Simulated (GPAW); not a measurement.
# Electron bands of GaP

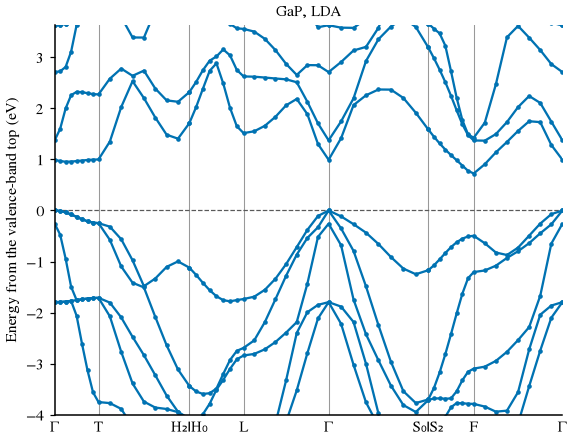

GaP, trigonal, space group R3̄m (No. 166), with a = 3.886 Å and c = 19.292 Å. The bands below were computed with LDA in GPAW (a plane-wave cutoff of 450 eV). Dots are the computed points. Zero is the top of the valence band.

On the lines shown, the highest filled state is at Γ, the lowest empty one at F. That makes an indirect gap of 0.72 eV. Vertical transitions start at 0.98 eV, between Γ and T (about 13 % of the way from Γ). Gaps from LDA tend to fall short of measured ones, often by a third or more. GaP normally takes another structure (F4̄3m).

| point | highest filled (eV) | lowest empty (eV) | difference (eV) |
| --- | --- | --- | --- |
| Γ | 0.00 | 0.99 | 0.99 |
| T | −0.25 | 1.00 | 1.25 |
| H₂ | −1.12 | 1.71 | 2.83 |
| H₀ | −1.12 | 1.71 | 2.83 |
| L | −1.73 | 1.51 | 3.25 |
| S₀ | −1.17 | 1.59 | 2.75 |
| S₂ | −1.17 | 1.59 | 2.75 |
| F | −0.50 | 0.72 | 1.22 |

Measured cost of this study's runs, whether or not they are used above (GPAW, LDA, GaP, 4 atoms, cutoff 450 eV), all on 4 MPI ranks of Arm Neoverse V2, shared host:

| run | k-mesh | wall time |
| --- | --- | --- |
| SCF | 8×8×8 | 21 s |
| bands | – | 18 s |

Each time is that of one step. Some steps read the files of earlier runs, which need not all be listed here.
